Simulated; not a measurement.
# ScAl: a trial structure relaxed, part 2 of 3

The task: take a trial cell of ScAl to zero force and stress.

DFT PBE, scalar-relativistic, plane waves, PAW.

### Step 3. Coarse relaxation

input.yaml

```yaml
crystal:
  lattice:
    - [0.0, 2.67991319, 2.67991319]
    - [2.67991319, 0.0, 2.67991319]
    - [2.67991319, 2.67991319, 0.0]
  atoms:
    - { symbol: Sc, position: [0.0, 0.0, 0.0] }
    - { symbol: Al, position: [0.25, 0.25, 0.25] }
basis:
  ecutwfc: 420
kpoints:
  mp_grid: { grid: [6, 6, 6] }
hamiltonian:
  xc: pbe
scf:
  occupations: { method: gaussian, width: 0.1 }
  lower_state_search: "off"
output:
  forces: true
  stress: true
  eigenvalues: true
relax:
  adjacent_minimum: "off"
  f_tol: 0.04
  max_steps: 70
  cell: { stress_tol: 0.4 }
```

Started as:

```sh
dft run input.yaml --threads 1 --pin off --max-ram 2560MiB --backend cpu --events-out ev --progress --plain --runs-dir out
```

The log of the run:

```text
Warning: RAYON_NUM_THREADS=1 ignored (pool sized by the plan → 1); use --threads N
Engine: dft, x86_64-unknown-linux-gnu
Pseudopotentials: kind: paw
Pseudopotential: Sc, paw, valence charge 11, recommended cutoff 420 eV (normal), Sc.paw
Pseudopotential: Al, paw, valence charge 3, recommended cutoff 420 eV (normal), Al.paw
Functional definition: PBE
  parameter kappa = 0.804
  parameter beta = 0.06672455060314922
  exchange = pbe_x(kappa = kappa, mu = beta*pi^2/3)
  correlation = pbe_c(beta = beta)
Crystal: 2 atoms, lattice volume = 38.494 Å³
Basis set: ecut = 420 eV, 749 PW (Γ), exchange–correlation on 54×54×54 points (8 copies of the dense FFT grid, shifted against one another)
Bands: 11, of which v1, the nominal top of the filled ones, is band 7 counted from 1 (6 counted from 0)
Symmetry: 24 space group operations
Space group: F-43m (ITA 216), of the structure as read, at distance tolerance 3.4e-5 Å
k-points: 16 of 216 (time reversal used)
Non-local potential: Sc, projectors of the file, l = 0: 3, l = 1: 2, l = 2: 3, l = 3: 1
Non-local potential: Al, projectors of the file, l = 0: 2, l = 1: 2, l = 2: 1
PAW form: soft (Blöchl's): semilocal exchange-correlation on the pseudo side does not see the compensation charge
PAW one-centre angular grid: Sc, 590 points (default); XC on 64 Gauss nodes
PAW one-centre angular grid: Al, 110 points (default); XC on 64 Gauss nodes
Initial density: superposition of atomic densities (neutral atoms: chi_scale 0, normalization atom), corrected by the library's trained network
Initial wavefunctions: pseudopotential atomic-orbital guess
Functional: x = pbe(κ = 0.804, μ = 0.2195149727645171), c = pbe(β = 0.06672455060314922)
SCF iter   1: F=—  HF=-2669.029252 eV  |F-HF|=—  |Δ(HF+E_count)|=         —  Δρ=8.34e-3  dr2=4.17e-2  ethr=1.77e-3  ⟨swp⟩=5.0  Hψ=1055  notcnv=0
preconditioner: auto → none  [metal: Δε(μ)=0.016 eV  Ē_g=4.410 eV  σ=0.100 eV  W_gap=0.09  n_scr=8 (ndim 8)  ℏωp=14.7 eV  f_vac=0.000  D(μ)=3.04/eV (n_scr^D=26)  sad-step TF]
SCF iter   2: F=—  HF=-2669.020339 eV  |F-HF|=—  |Δ(HF+E_count)|=   8.91e-3  Δρ=3.90e-3  dr2=9.73e-3  ethr=2.98e-4  ⟨swp⟩=2.0  Hψ=357  notcnv=0
SCF iter   3: F=—  HF=-2669.017650 eV  |F-HF|=—  |Δ(HF+E_count)|=   2.69e-3  Δρ=9.68e-4  dr2=5.26e-4  ethr=6.95e-5  ⟨swp⟩=2.0  Hψ=224  notcnv=0
SCF iter   4: F=—  HF=-2669.017535 eV  |F-HF|=—  |Δ(HF+E_count)|=   1.14e-4  Δρ=2.10e-4  dr2=1.97e-5  ethr=3.76e-6  ⟨swp⟩=2.2  Hψ=244  notcnv=0
SCF iter   5: F=—  HF=-2669.017533 eV  |F-HF|=—  |Δ(HF+E_count)|=   2.09e-6  Δρ=3.90e-5  dr2=6.71e-7  ethr=1.41e-7  ⟨swp⟩=2.4  Hψ=255  notcnv=0
SCF iter   6: F=-2669.017533 eV  HF=-2669.017533 eV  |F-HF|=1.08e-9  |Δ(HF+E_count)|=   2.80e-8  Δρ=2.30e-6  dr2=9.43e-10  ethr=7.14e-10  ⟨swp⟩=5.2  Hψ=870  notcnv=0
SCF 1 converged in 6 iterations: F = -2669.017533 eV  dr2 = 9.43e-10
relax step   1: F+E_penalty+E_count = -2669.01753336 eV  Δ(F+E_penalty+E_count) = +0.000e0 eV  max|allowed force component| = 1.110e-16 eV/Å  Δτ_max = 0.0000 Å  P = +35.642 GPa  Ω = 38.494 Å³  (6 SCF iters, dr2 threshold 1.00e-7 eV, accepted)
Crystal: 2 atoms, lattice volume = 44.403 Å³
Basis set: ecut = 420 eV, 893 PW (Γ), exchange–correlation on 54×54×54 points (8 copies of the dense FFT grid, shifted against one another)
Initial density: handed on by an earlier stage of this run
Initial wavefunctions: those handed on with the density
iter 1 solved again at ethr=3.62e-4 eV; its pass at ethr=3.10e-3 eV (dr2=5.07e-2 eV) is discarded
SCF iter   1: F=—  HF=-2670.051419 eV  |F-HF|=—  |Δ(HF+E_count)|=         —  Δρ=8.17e-3  dr2=5.06e-2  ethr=3.62e-4  ⟨swp⟩=1.0  Hψ=1335  notcnv=0
preconditioner: auto → Kerker (q_TF=auto, 2.251 Å⁻¹)  [metal: Δε(μ)=0.031 eV  Ē_g=4.215 eV  σ=0.100 eV  W_gap=0.17  n_scr=14 (ndim 8)  ℏωp=13.6 eV  f_vac=0.000  D(μ)=3.91/eV (n_scr^D=58)]
SCF iter   2: F=—  HF=-2670.041429 eV  |F-HF|=—  |Δ(HF+E_count)|=   9.99e-3  Δρ=2.91e-3  dr2=6.26e-3  ethr=3.62e-4  ⟨swp⟩=2.1  Hψ=270  notcnv=0
SCF iter   3: F=—  HF=-2670.039862 eV  |F-HF|=—  |Δ(HF+E_count)|=   1.57e-3  Δρ=1.14e-3  dr2=7.75e-4  ethr=4.47e-5  ⟨swp⟩=2.0  Hψ=206  notcnv=0
SCF iter   4: F=—  HF=-2670.039668 eV  |F-HF|=—  |Δ(HF+E_count)|=   1.94e-4  Δρ=2.39e-4  dr2=3.45e-5  ethr=5.54e-6  ⟨swp⟩=2.0  Hψ=227  notcnv=0
SCF iter   5: F=—  HF=-2670.039658 eV  |F-HF|=—  |Δ(HF+E_count)|=   1.01e-5  Δρ=5.62e-5  dr2=2.23e-6  ethr=2.47e-7  ⟨swp⟩=1.9  Hψ=220  notcnv=0
SCF iter   6: F=-2670.039658 eV  HF=-2670.039658 eV  |F-HF|=1.64e-8  |Δ(HF+E_count)|=   1.11e-8  Δρ=1.06e-5  dr2=5.99e-8  ethr=1.43e-9  ⟨swp⟩=5.2  Hψ=812  notcnv=0
SCF 2 converged in 6 iterations: F = -2670.039658 eV  dr2 = 5.99e-8
relax step   2: F+E_penalty+E_count = -2670.03965789 eV  Δ(F+E_penalty+E_count) = -1.022e0 eV  max|allowed force component| = 1.087e-16 eV/Å  Δτ_max = 0.0000 Å  P = +21.211 GPa  Ω = 44.403 Å³  energy of the carried Pulay correction = -1.509e-3 eV  (6 SCF iters, dr2 threshold 2.00e-7 eV, accepted)
Crystal: 2 atoms, lattice volume = 50.887 Å³
Basis set: ecut = 420 eV, 965 PW (Γ), exchange–correlation on 54×54×54 points (8 copies of the dense FFT grid, shifted against one another)
iter 1 solved again at ethr=2.10e-4 eV; its pass at ethr=3.10e-3 eV (dr2=2.93e-2 eV) is discarded
SCF iter   1: F=—  HF=-2670.689596 eV  |F-HF|=—  |Δ(HF+E_count)|=         —  Δρ=5.68e-3  dr2=2.93e-2  ethr=2.10e-4  ⟨swp⟩=1.0  Hψ=1333  notcnv=0
preconditioner: auto → Kerker (q_TF=auto, 2.200 Å⁻¹)  [metal: Δε(μ)=0.063 eV  Ē_g=3.889 eV  σ=0.100 eV  W_gap=0.34  n_scr=14 (ndim 8)  ℏωp=12.8 eV  f_vac=0.000  D(μ)=3.97/eV (n_scr^D=58)]
SCF iter   2: F=—  HF=-2670.683934 eV  |F-HF|=—  |Δ(HF+E_count)|=   5.66e-3  Δρ=2.06e-3  dr2=3.73e-3  ethr=2.09e-4  ⟨swp⟩=2.1  Hψ=268  notcnv=0
SCF iter   3: F=—  HF=-2670.683148 eV  |F-HF|=—  |Δ(HF+E_count)|=   7.85e-4  Δρ=9.09e-4  dr2=6.93e-4  ethr=2.67e-5  ⟨swp⟩=1.9  Hψ=204  notcnv=0
SCF iter   4: F=—  HF=-2670.683015 eV  |F-HF|=—  |Δ(HF+E_count)|=   1.34e-4  Δρ=2.06e-4  dr2=3.89e-5  ethr=4.95e-6  ⟨swp⟩=2.0  Hψ=226  notcnv=0
SCF iter   5: F=—  HF=-2670.683038 eV  |F-HF|=—  |Δ(HF+E_count)|=   2.34e-5  Δρ=5.51e-5  dr2=2.54e-6  ethr=2.78e-7  ⟨swp⟩=1.3  Hψ=193  notcnv=0
SCF iter   6: F=-2670.683038 eV  HF=-2670.683038 eV  |F-HF|=1.74e-8  |Δ(HF+E_count)|=   3.54e-8  Δρ=9.72e-6  dr2=5.56e-8  ethr=1.43e-9  ⟨swp⟩=2.9  Hψ=586  notcnv=0
SCF 3 converged in 6 iterations: F = -2670.683038 eV  dr2 = 5.56e-8
relax step   3: F+E_penalty+E_count = -2670.68303795 eV  Δ(F+E_penalty+E_count) = -6.434e-1 eV  max|allowed force component| = 9.368e-17 eV/Å  Δτ_max = 0.0000 Å  P = +11.336 GPa  Ω = 50.887 Å³  energy of the carried Pulay correction = -2.937e-3 eV  (6 SCF iters, dr2 threshold 2.00e-7 eV, accepted)
Crystal: 2 atoms, lattice volume = 57.974 Å³
Basis set: ecut = 420 eV, 1139 PW (Γ), exchange–correlation on 54×54×54 points (8 copies of the dense FFT grid, shifted against one another)
iter 1 solved again at ethr=8.82e-5 eV; its pass at ethr=3.10e-3 eV (dr2=1.24e-2 eV) is discarded
SCF iter   1: F=—  HF=-2671.019786 eV  |F-HF|=—  |Δ(HF+E_count)|=         —  Δρ=3.47e-3  dr2=1.22e-2  ethr=8.82e-5  ⟨swp⟩=1.0  Hψ=1334  notcnv=0
preconditioner: auto → Kerker (q_TF=auto, 2.153 Å⁻¹)  [metal: Δε(μ)=0.031 eV  Ē_g=3.592 eV  σ=0.100 eV  W_gap=0.17  n_scr=14 (ndim 8)  ℏωp=11.9 eV  f_vac=0.000  D(μ)=4.73/eV (n_scr^D=58)]
SCF iter   2: F=—  HF=-2671.017563 eV  |F-HF|=—  |Δ(HF+E_count)|=   2.22e-3  Δρ=1.25e-3  dr2=1.39e-3  ethr=8.75e-5  ⟨swp⟩=2.1  Hψ=269  notcnv=0
SCF iter   3: F=—  HF=-2671.017370 eV  |F-HF|=—  |Δ(HF+E_count)|=   1.92e-4  Δρ=6.48e-4  dr2=4.23e-4  ethr=9.93e-6  ⟨swp⟩=1.1  Hψ=180  notcnv=0
SCF iter   4: F=—  HF=-2671.017319 eV  |F-HF|=—  |Δ(HF+E_count)|=   5.18e-5  Δρ=1.47e-4  dr2=2.57e-5  ethr=3.02e-6  ⟨swp⟩=2.0  Hψ=226  notcnv=0
SCF iter   5: F=—  HF=-2671.017358 eV  |F-HF|=—  |Δ(HF+E_count)|=   3.97e-5  Δρ=4.04e-5  dr2=1.89e-6  ethr=1.84e-7  ⟨swp⟩=1.0  Hψ=176  notcnv=0
SCF iter   6: F=-2671.017358 eV  HF=-2671.017358 eV  |F-HF|=1.06e-8  |Δ(HF+E_count)|=   2.87e-7  Δρ=8.86e-6  dr2=4.74e-8  ethr=1.43e-9  ⟨swp⟩=2.6  Hψ=584  notcnv=0
SCF 4 converged in 6 iterations: F = -2671.017358 eV  dr2 = 4.74e-8
relax step   4: F+E_penalty+E_count = -2671.01735848 eV  Δ(F+E_penalty+E_count) = -3.343e-1 eV  max|allowed force component| = 4.452e-17 eV/Å  Δτ_max = 0.0000 Å  P = +4.342 GPa  Ω = 57.974 Å³  energy of the carried Pulay correction = -4.283e-3 eV  (6 SCF iters, dr2 threshold 2.00e-7 eV, accepted)
Crystal: 2 atoms, lattice volume = 64.810 Å³
Basis set: ecut = 420 eV, 1243 PW (Γ), exchange–correlation on 54×54×54 points (8 copies of the dense FFT grid, shifted against one another)
iter 1 solved again at ethr=3.93e-5 eV; its pass at ethr=3.10e-3 eV (dr2=5.50e-3 eV) is discarded
SCF iter   1: F=—  HF=-2671.098406 eV  |F-HF|=—  |Δ(HF+E_count)|=         —  Δρ=2.36e-3  dr2=5.41e-3  ethr=3.93e-5  ⟨swp⟩=1.0  Hψ=1343  notcnv=0
preconditioner: auto → Kerker (q_TF=auto, 2.113 Å⁻¹)  [metal: Δε(μ)=0.063 eV  Ē_g=3.383 eV  σ=0.100 eV  W_gap=0.34  n_scr=14 (ndim 8)  ℏωp=11.3 eV  f_vac=0.000  D(μ)=5.12/eV (n_scr^D=58)]
SCF iter   2: F=—  HF=-2671.097399 eV  |F-HF|=—  |Δ(HF+E_count)|=   1.01e-3  Δρ=7.93e-4  dr2=3.67e-4  ethr=3.86e-5  ⟨swp⟩=2.6  Hψ=262  notcnv=0
SCF iter   3: F=—  HF=-2671.097407 eV  |F-HF|=—  |Δ(HF+E_count)|=   8.38e-6  Δρ=4.34e-4  dr2=1.50e-4  ethr=2.62e-6  ⟨swp⟩=1.0  Hψ=176  notcnv=0
SCF iter   4: F=—  HF=-2671.097382 eV  |F-HF|=—  |Δ(HF+E_count)|=   2.51e-5  Δρ=9.67e-5  dr2=1.33e-5  ethr=1.07e-6  ⟨swp⟩=2.1  Hψ=225  notcnv=0
SCF iter   5: F=—  HF=-2671.097385 eV  |F-HF|=—  |Δ(HF+E_count)|=   2.80e-6  Δρ=3.01e-5  dr2=1.07e-6  ethr=9.53e-8  ⟨swp⟩=1.0  Hψ=176  notcnv=0
SCF iter   6: F=-2671.097385 eV  HF=-2671.097385 eV  |F-HF|=1.41e-8  |Δ(HF+E_count)|=   3.46e-7  Δρ=6.39e-6  dr2=3.63e-8  ethr=1.43e-9  ⟨swp⟩=5.0  Hψ=777  notcnv=0
SCF 5 converged in 6 iterations: F = -2671.097385 eV  dr2 = 3.63e-8
relax step   5: F+E_penalty+E_count = -2671.09738504 eV  Δ(F+E_penalty+E_count) = -8.003e-2 eV  max|allowed force component| = 4.951e-17 eV/Å  Δτ_max = 0.0000 Å  P = -0.296 GPa  Ω = 64.810 Å³  energy of the carried Pulay correction = -5.412e-3 eV  (6 SCF iters, dr2 threshold 2.00e-7 eV, accepted)
Basis set: ecut = 420 eV, 1243 PW (Γ), exchange–correlation on 64×64×64 points (8 copies of the dense FFT grid, shifted against one another)
Initial wavefunctions: pseudopotential atomic-orbital guess (no wavefunctions were taken with the density)
iter 1 solved again at ethr=1.77e-6 eV; its pass at ethr=3.10e-3 eV (dr2=2.48e-4 eV) is discarded
SCF iter   1: F=—  HF=-2671.160220 eV  |F-HF|=—  |Δ(HF+E_count)|=         —  Δρ=1.28e-3  dr2=2.57e-4  ethr=1.77e-6  ⟨swp⟩=2.3  Hψ=1401  notcnv=0
preconditioner: auto → Kerker (q_TF=auto, 2.113 Å⁻¹)  [metal: Δε(μ)=0.061 eV  Ē_g=3.353 eV  σ=0.100 eV  W_gap=0.33  n_scr=14 (ndim 8)  ℏωp=11.3 eV  f_vac=0.000  D(μ)=5.09/eV (n_scr^D=58)]
SCF iter   2: F=—  HF=-2671.160540 eV  |F-HF|=—  |Δ(HF+E_count)|=   3.20e-4  Δρ=6.39e-4  dr2=1.02e-4  ethr=1.77e-6  ⟨swp⟩=2.1  Hψ=278  notcnv=0
SCF iter   3: F=—  HF=-2671.160678 eV  |F-HF|=—  |Δ(HF+E_count)|=   1.38e-4  Δρ=1.60e-4  dr2=1.20e-5  ethr=7.30e-7  ⟨swp⟩=2.0  Hψ=229  notcnv=0
SCF iter   4: F=—  HF=-2671.160692 eV  |F-HF|=—  |Δ(HF+E_count)|=   1.34e-5  Δρ=2.84e-5  dr2=8.52e-7  ethr=8.57e-8  ⟨swp⟩=2.9  Hψ=306  notcnv=0
SCF iter   5: F=—  HF=-2671.160693 eV  |F-HF|=—  |Δ(HF+E_count)|=   1.55e-6  Δρ=6.31e-6  dr2=3.46e-8  ethr=6.09e-9  ⟨swp⟩=2.1  Hψ=224  notcnv=0
SCF iter   6: F=—  HF=-2671.160693 eV  |F-HF|=—  |Δ(HF+E_count)|=   1.02e-8  Δρ=1.43e-6  dr2=2.03e-9  ethr=2.47e-10  ⟨swp⟩=2.0  Hψ=226  notcnv=0
SCF iter   7: F=-2671.160693 eV  HF=-2671.160693 eV  |F-HF|=2.18e-11  |Δ(HF+E_count)|=   1.10e-9  Δρ=4.68e-7  dr2=2.50e-10  ethr=9.14e-12  ⟨swp⟩=4.0  Hψ=521  notcnv=0
SCF 6 converged in 7 iterations: F = -2671.160693 eV  dr2 = 2.50e-10
relax step   6: F+E_penalty+E_count = -2671.16069345 eV  Δ(F+E_penalty+E_count) = -6.331e-2 eV  max|allowed force component| = 5.596e-17 eV/Å  Δτ_max = 0.0000 Å  P = +0.909 GPa  Ω = 64.810 Å³  stress off target by 9.09e-1 GPa  SCF on the basis re-selected at this cell (its energy is not comparable with the rows above)  (7 SCF iters)
basis re-selected at this cell: Δ(F+E_penalty+E_count) = -6.331e-2 eV, ΔP = +1.204 GPa vs the last step (what re-selecting the basis moved, of the pressure what is left beyond the Pulay correction that the steps carried, after the strain that the cell walked since its last selection, with what the two solves' SCF thresholds leave and, on support functions, any second-order correction that the steps lacked; it is no measure of the basis error at this ecutwfc). The dense FFT grid was sized anew with the basis: this SCF ran on 32×32×32 points, the steps before it on 27×27×27, so part of this shift can come from that change (see relax.cell in the input reference). This SCF's stress stands 9.09e-1 GPa from its target on what of the cell is left free (relax.cell.stress_tol is 4.00e-1 GPa) and its largest allowed force component is 5.60e-17 eV/Å (relax.f_tol is 4.00e-2 eV/Å): not within both, so this SCF does not close the relaxation
Crystal: 2 atoms, lattice volume = 66.420 Å³
Basis set: ecut = 420 eV, 1291 PW (Γ), exchange–correlation on 64×64×64 points (8 copies of the dense FFT grid, shifted against one another)
iter 1 solved again at ethr=1.42e-6 eV; its pass at ethr=3.10e-3 eV (dr2=1.99e-4 eV) is discarded
SCF iter   1: F=—  HF=-2671.165966 eV  |F-HF|=—  |Δ(HF+E_count)|=         —  Δρ=3.73e-4  dr2=1.66e-4  ethr=1.42e-6  ⟨swp⟩=2.1  Hψ=1306  notcnv=0
preconditioner: auto → Kerker (q_TF=auto, 2.105 Å⁻¹)  [metal: Δε(μ)=0.061 eV  Ē_g=3.311 eV  σ=0.100 eV  W_gap=0.33  n_scr=14 (ndim 8)  ℏωp=11.2 eV  f_vac=0.000  D(μ)=5.16/eV (n_scr^D=58)]
SCF iter   2: F=—  HF=-2671.165952 eV  |F-HF|=—  |Δ(HF+E_count)|=   1.37e-5  Δρ=1.56e-4  dr2=1.75e-5  ethr=1.19e-6  ⟨swp⟩=2.2  Hψ=219  notcnv=0
SCF iter   3: F=—  HF=-2671.165949 eV  |F-HF|=—  |Δ(HF+E_count)|=   2.86e-6  Δρ=7.31e-5  dr2=5.90e-6  ethr=1.25e-7  ⟨swp⟩=1.5  Hψ=201  notcnv=0
SCF iter   4: F=—  HF=-2671.165949 eV  |F-HF|=—  |Δ(HF+E_count)|=   1.02e-7  Δρ=2.21e-5  dr2=5.93e-7  ethr=4.22e-8  ⟨swp⟩=2.1  Hψ=211  notcnv=0
SCF iter   5: F=-2671.165950 eV  HF=-2671.165950 eV  |F-HF|=2.78e-9  |Δ(HF+E_count)|=   1.30e-7  Δρ=6.57e-6  dr2=4.02e-8  ethr=1.43e-9  ⟨swp⟩=5.0  Hψ=774  notcnv=0
SCF 7 converged in 5 iterations: F = -2671.165950 eV  dr2 = 4.02e-8
relax step   7: F+E_penalty+E_count = -2671.16594963 eV  Δ(F+E_penalty+E_count) = -5.256e-3 eV  max|allowed force component| = 5.146e-17 eV/Å  Δτ_max = 0.0000 Å  P = +0.202 GPa  Ω = 66.420 Å³  energy of the carried Pulay correction = -2.631e-4 eV  (5 SCF iters, dr2 threshold 2.00e-7 eV, accepted)
iter 1 solved again at ethr=6.91e-8 eV; its pass at ethr=3.10e-3 eV (dr2=9.67e-6 eV) is discarded
SCF iter   1: F=—  HF=-2671.166201 eV  |F-HF|=—  |Δ(HF+E_count)|=         —  Δρ=2.94e-5  dr2=1.10e-7  ethr=6.91e-8  ⟨swp⟩=3.0  Hψ=1511  notcnv=0
preconditioner: auto → Kerker (q_TF=auto, 2.105 Å⁻¹)  [metal: Δε(μ)=0.060 eV  Ē_g=3.306 eV  σ=0.100 eV  W_gap=0.33  n_scr=14 (ndim 8)  ℏωp=11.2 eV  f_vac=0.000  D(μ)=5.16/eV (n_scr^D=58)]
SCF iter   2: F=—  HF=-2671.166220 eV  |F-HF|=—  |Δ(HF+E_count)|=   1.89e-5  Δρ=1.50e-5  dr2=3.19e-8  ethr=7.84e-10  ⟨swp⟩=3.0  Hψ=296  notcnv=0
SCF iter   3: F=—  HF=-2671.166220 eV  |F-HF|=—  |Δ(HF+E_count)|=   3.77e-7  Δρ=4.37e-6  dr2=7.38e-9  ethr=2.28e-10  ⟨swp⟩=2.0  Hψ=227  notcnv=0
SCF iter   4: F=—  HF=-2671.166220 eV  |F-HF|=—  |Δ(HF+E_count)|=   2.38e-8  Δρ=1.08e-6  dr2=1.48e-9  ethr=5.27e-11  ⟨swp⟩=2.2  Hψ=219  notcnv=0
SCF iter   5: F=-2671.166220 eV  HF=-2671.166220 eV  |F-HF|=6.82e-12  |Δ(HF+E_count)|=   1.27e-9  Δρ=2.43e-7  dr2=5.51e-11  ethr=9.14e-12  ⟨swp⟩=4.1  Hψ=523  notcnv=0
SCF 8 converged in 5 iterations: F = -2671.166220 eV  dr2 = 5.51e-11
relax step   8: F+E_penalty+E_count = -2671.16622042 eV  Δ(F+E_penalty+E_count) = -2.708e-4 eV  max|allowed force component| = 5.598e-17 eV/Å  Δτ_max = 0.0000 Å  P = +0.202 GPa  Ω = 66.420 Å³  stress off target by 2.02e-1 GPa  SCF on the basis re-selected at this cell (its energy is not comparable with the rows above)  (5 SCF iters)
basis re-selected at this cell: Δ(F+E_penalty+E_count) = -2.708e-4 eV, ΔP = -0.000 GPa vs the last step (what re-selecting the basis moved, of the pressure what is left beyond the Pulay correction that the steps carried, after the strain that the cell walked since its last selection, with what the two solves' SCF thresholds leave and, on support functions, any second-order correction that the steps lacked; it is no measure of the basis error at this ecutwfc). This SCF's stress stands 2.02e-1 GPa from its target on what of the cell is left free (relax.cell.stress_tol is 4.00e-1 GPa) and its largest allowed force component is 5.60e-17 eV/Å (relax.f_tol is 4.00e-2 eV/Å): within both
SCF converged after 5 iterations
Free energy (F): -2671.166220 eV
Harris-Foulkes:  -2671.166220 eV  (|F-HF|=6.82e-12)
Internal energy: -2671.140424 eV  (E = F + TS)
E sigma→0 (E₀):  -2671.153322 eV
Entropy (-TS):   -0.025796 eV (-12.898 meV/atom)
Fermi energy:    3.897580 eV
--- Per-component energies (eV) ---
  E_band       = -229.612212
  E_kinetic    = 278.361189
  E_local      = -1179.493266  (includes V_loc(G=0)·N_el)
  E_nonlocal   = 96.024825
  E_hartree    = 424.495447
  E_xc         = -140.389849
  E_vxc        = -153.111976  (∫ρ·V_xc dr)
  E_paw        = -1423.331877  (= ΣΔE_a)
  E_vpaw       = -120.383649  (= ΣTr[D̂ρ^β])
  E_aug_tail   = 0.000008  (compensation charges beyond the density's cutoff)
  E_ewald      = -726.806901
  E_smearing   = -0.025796  (= −TS)
  E_closure    = -0.000000  (closes the sum)
  Σ components = -2671.166220   (vs F -2671.166220, Δ=0.00e0)
--- Forces (eV/Å), atoms counted from 1 ---
  atom   1  Sc     0.00000000     0.00000000    -0.00000000
  atom   2  Al    -0.00000000     0.00000000     0.00000000
  max |Σ_I F_I| component: 1.10e-16 eV/Å
--- Stress (GPa, compression-positive) ---
        0.201850       0.000000      -0.000000
        0.000000       0.201850       0.000000
       -0.000000       0.000000       0.201850
  P = ⅓ Tr σ = 0.2018 GPa (2.018 kbar)
--- Band table (eV; the first three rows and the last of 16) ---
  k-point 0: bands = ["-46.0979", "-24.7239", "-24.7239", "-24.7239", "-2.0861", "3.7402", "3.7402", "3.7402", "5.2869", "5.2869", "9.0565"]
  k-point 1: bands = ["-46.0978", "-24.7267", "-24.7243", "-24.7243", "-1.8239", "3.3788", "3.8182", "3.8182", "5.2410", "5.2410", "7.7469"]
  k-point 2: bands = ["-46.0975", "-24.7324", "-24.7252", "-24.7252", "-1.1460", "2.5579", "3.9184", "3.9184", "5.3229", "5.3229", "6.1048"]
  k-point 15: bands = ["-46.0972", "-24.7335", "-24.7298", "-24.7282", "-0.0720", "2.4219", "3.5178", "3.9794", "4.6082", "5.3347", "5.6850"]
--- Relaxed structure (6 steps of the walk, 6 accepted, 2 SCFs on fresh bases) ---
  F+E_penalty+E_count = -2671.16622042 eV   max|allowed force component| = 5.598e-17 eV/Å   (the final SCF, on the basis selected at the relaxed cell)
  cell:  # Å, volume = 66.4204 Å³
    - [-1.391345445378084e-33, 3.214330952817445, 3.214330952817445]
    - [3.214330952817445, 2.0590152685783155e-33, 3.214330952817445]
    - [3.214330952817445, 3.214330952817445, 6.0779883830908113e-33]
  atoms:
    - { symbol: Sc, position: [-2.874615418997562e-34, 3.203998435757699e-34, 3.3237740782159314e-34] }
    - { symbol: Al, position: [0.25, 0.25, 0.25] }
```

Run time: 19 s. Hardware: 1 thread of Intel Xeon Platinum 8259CL at 2.50GHz (Skylake/Cascade Lake), shared host; peak memory 0.36 GiB.

Relaxation path:

```csv
step,E - E(step 1) (eV/cell),largest force component (eV/Å),pressure (GPa),volume (Å³)
1,0.0000,0.0000,35.64,38.49
2,-1.0221,0.0000,21.21,44.40
3,-1.6655,0.0000,11.34,50.89
4,-1.9998,0.0000,4.34,57.97
5,-2.0799,0.0000,-0.30,64.81
6,-2.1432,0.0000,0.91,64.81
7,-2.1484,0.0000,0.20,66.42
8,-2.1487,0.0000,0.20,66.42
```

Step 1 is the start. Steps 6, 8 each repeat the geometry before them on a plane-wave basis chosen anew, so the energy can jump there without any move.

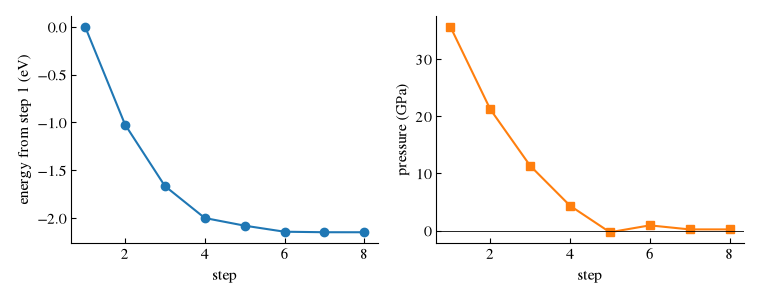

Energy and pressure along the relaxation.

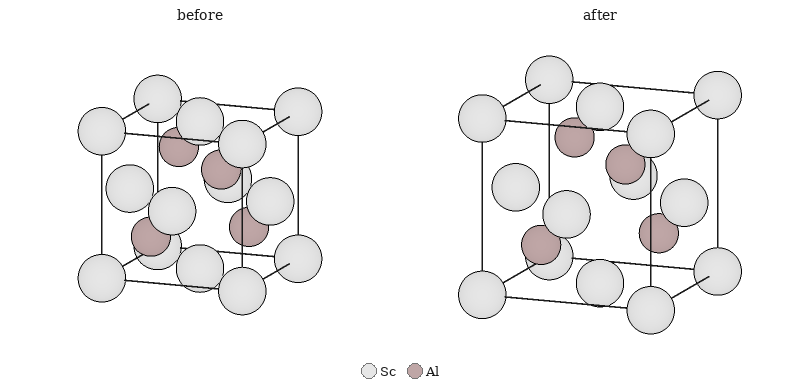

The structure before (left) and after (right) the relaxation, drawn at the same scale.

Lengths and angles in the start's conventional setting:

|  | before | after | change |
| --- | --- | --- | --- |
| a (Å) | 5.360 | 6.429 | +19.9 % |
| b (Å) | 5.360 | 6.429 | +19.9 % |
| c (Å) | 5.360 | 6.429 | +19.9 % |
| volume (Å³/atom) | 19.25 | 33.21 | +72.5 % |
| shortest distance (Å) | 2.321 | 2.784 | +19.9 % |
| space group (0.01 Å) | F-43m | F-43m | same |

The run keeps the 24 symmetry operations of the start, so it could not have lowered the symmetry.

(Continued in part 3 of 3.)
